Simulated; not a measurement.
# Run report: C$_{3}$H$_{11}$AlO, single-point calculation

System: C$_{3}$H$_{11}$AlO.
Method: RKS PBE0-D4/def2-TZVPP.

The geometry is a transition state. The reaction was set up to form Al1–O6 and C2–H5 and to break Al1–C2 and H5–O6 (atoms counted from 1 in the order of the input); sticks are drawn by distance alone. The geometry comes from this level: PBE0-D4/def2-TZVP.

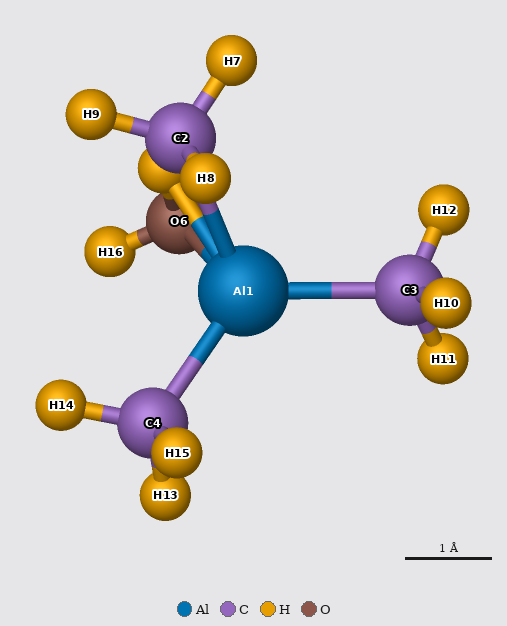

Fig. 1: The structure as given in the input (ball-and-stick view, seen on its broad side; atoms are numbered from 1 in the order of the input). Sticks mark near contacts. Bond lengths as drawn: Al–C 1.95 to 2.13 Å, Al–H 1.81 Å, Al–O 1.89 Å, C–H 1.09 to 1.10 Å and H–O 0.96 to 1.18 Å.

**Input**
```yaml
crystal:
  periodic: [false, false, false]
  atoms:
    - {symbol: Al, position_ang: [-0.207283, 0.129090, -0.204844]}
    - {symbol: C, position_ang: [1.539384, -0.440076, 0.881874]}
    - {symbol: C, position_ang: [-0.067437, -0.440105, -2.065457]}
    - {symbol: C, position_ang: [-1.820523, -0.108260, 0.879601]}
    - {symbol: H, position_ang: [1.165347, 0.980449, 0.605465]}
    - {symbol: O, position_ang: [0.549426, 1.841041, 0.085496]}
    - {symbol: H, position_ang: [2.487283, -0.525167, 0.345707]}
    - {symbol: H, position_ang: [1.096018, -1.448788, 0.869955]}
    - {symbol: H, position_ang: [1.747294, -0.253897, 1.939464]}
    - {symbol: H, position_ang: [-0.181809, -1.524135, -2.169124]}
    - {symbol: H, position_ang: [-0.848239, 0.019412, -2.680769]}
    - {symbol: H, position_ang: [0.895984, -0.169198, -2.506864]}
    - {symbol: H, position_ang: [-2.662589, 0.465457, 0.476843]}
    - {symbol: H, position_ang: [-1.683920, 0.203027, 1.920284]}
    - {symbol: H, position_ang: [-2.140869, -1.155255, 0.899163]}
    - {symbol: H, position_ang: [0.131935, 2.426506, 0.723207]}
basis:
  gaussian: {orbitals: def2-TZVPP}
hamiltonian: {xc: pbe0, dispersion: d4}
output: {orbitals: {seedname: orbitals}}
```

Machine: 8 threads of Arm Neoverse V1, 23 GiB of memory available, shared host.

Launch command:
```bash
dft run in.yaml --threads 8 --pin off --events-out ev --progress --plain --max-ram 19148MiB
```

**What the program printed**
```
Functional definition: PBE0
  name "PBE0"
  cite "Adamo & Barone, J. Chem. Phys. 110, 6158 (1999) doi:10.1063/1.478522"
  cite "Perdew, Burke & Ernzerhof, Phys. Rev. Lett. 77, 3865 (1996) doi:10.1103/PhysRevLett.77.3865"
  parent pbe
  parameter a = 0.25
  parameter kappa = 0.804
  parameter beta = 0.06672455060314922
  exchange = (1 - a)*pbe_x(kappa = kappa, mu = beta*pi^2/3) + a*exact_x
  correlation = pbe_c(beta = beta)
1640 factors; their error is unknown
mean field evaluation 1: about -11910.7297 eV, gradient 9.2e1 eV
mean field evaluation 2: about -11904.2021 eV, gradient 1.0e2 eV
mean field evaluation 4: about -11928.1482 eV, gradient 6.0e0 eV
mean field evaluation 8: about -11928.2128 eV, gradient 3.2e-2 eV
mean field evaluation 16: about -11928.2151 eV, gradient 3.7e-5 eV
mean field -11928.21506808 eV, -438.3538185172 hartree, gradient 3.7e-5 eV, S^2 0.000000; 0 other end points of the search recorded, 0 dependent functions left out
reference -11928.21510616 eV, -438.3538199168 hartree; 25, 25 occupied and 295, 295 virtual orbitals, 1640 factors
Total energy: -11928.46269085 eV, -438.3629184865 hartree
```

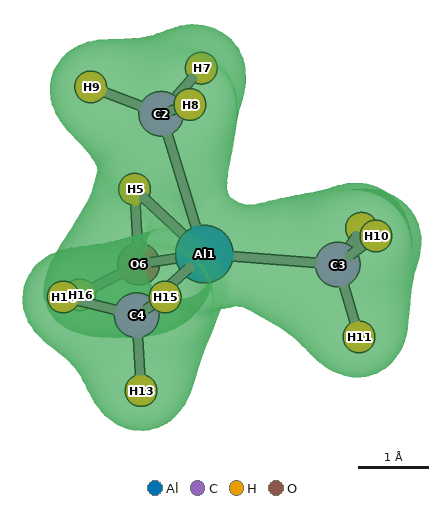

Fig. 2: Isosurface of the electron density at 0.2 e/Å³ (green), seen at a tilt. At this value the surface is in one piece. On the grid the lowest density along these lines, outside the cores, is 0.48 e/Å³ (Al–O, 1.89 Å), 0.63 e/Å³ (C–Al, 1.95 Å), 2.4 e/Å³ (O–H, 0.96 Å) and 0.38 e/Å³ (C–Al, 2.13 Å).

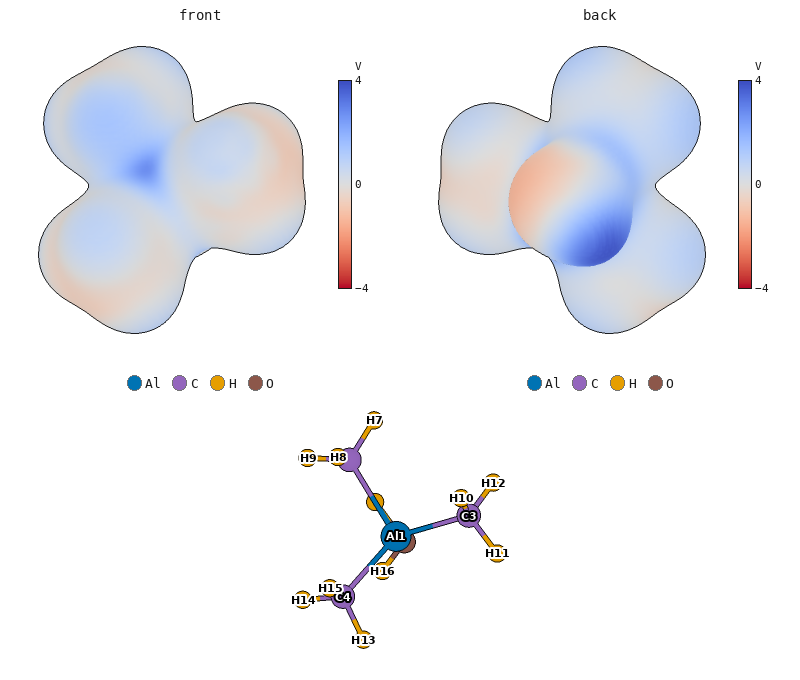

Fig. 3: The electrostatic potential painted on the density surface at 0.004 e/bohr³, seen at a tilt and from behind; the colour scale runs from red (negative) to blue (positive). The bare structure is drawn below in the same view. A positive charge is drawn to the negative regions and a negative charge to the positive ones.

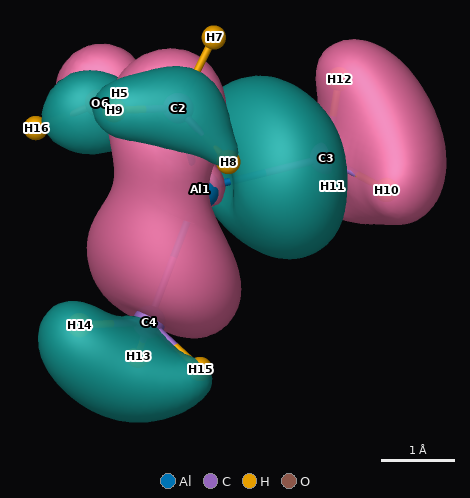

Fig. 4: One frontier orbital at ±0.08 Å⁻³ᐟ² (teal and pink are the two phases), seen at a tilt. The HOMO, at −7.35 eV. It lies mainly on C3 (35 %), C4 (20 %) and Al1 (20 %).

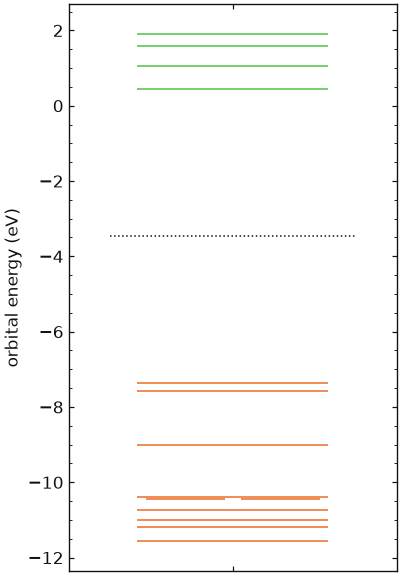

Fig. 5: Orbital energies near the frontier; the dotted line parts filled from empty levels, and levels within 0.02 eV of each other stand side by side. Highest filled −7.35 eV, lowest empty 0.45 eV, 7.80 eV apart.

**Summary**

- outcome: converged
- total energy: −11928.4627 eV
- mean-field energy: −11928.2151 eV
- dispersion energy: −0.2476 eV
- SCF solution under orbital rotations: stable
- HOMO: −7.35 eV
- LUMO: 0.45 eV
- wall time: 2.6 s (CPU time 18 s)
- peak memory: 0.92 GiB
